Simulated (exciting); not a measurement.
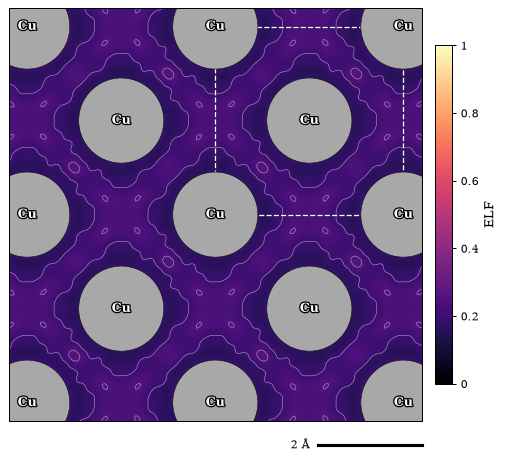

Figure 1: Cu. Electron localisation function on the (010) plane of the conventional cell. Grey discs cover the atomic cores.

Space group Fm-3m.

Level of theory: exciting sodium, Kohn-Sham DFT of a periodic cell, WC, all-electron LAPW+lo, shipped species files.

### Describe what can be read from this map.

The section cuts through Cu sites.
Cu–Cu (2.56 Å): the ELF is about 0.25 at the midpoint (no shared electron pair shows on this line).

Run time: the exciting run behind this needed 36 s (wall time) on one thread of Arm Neoverse V1. The host was shared with other jobs.
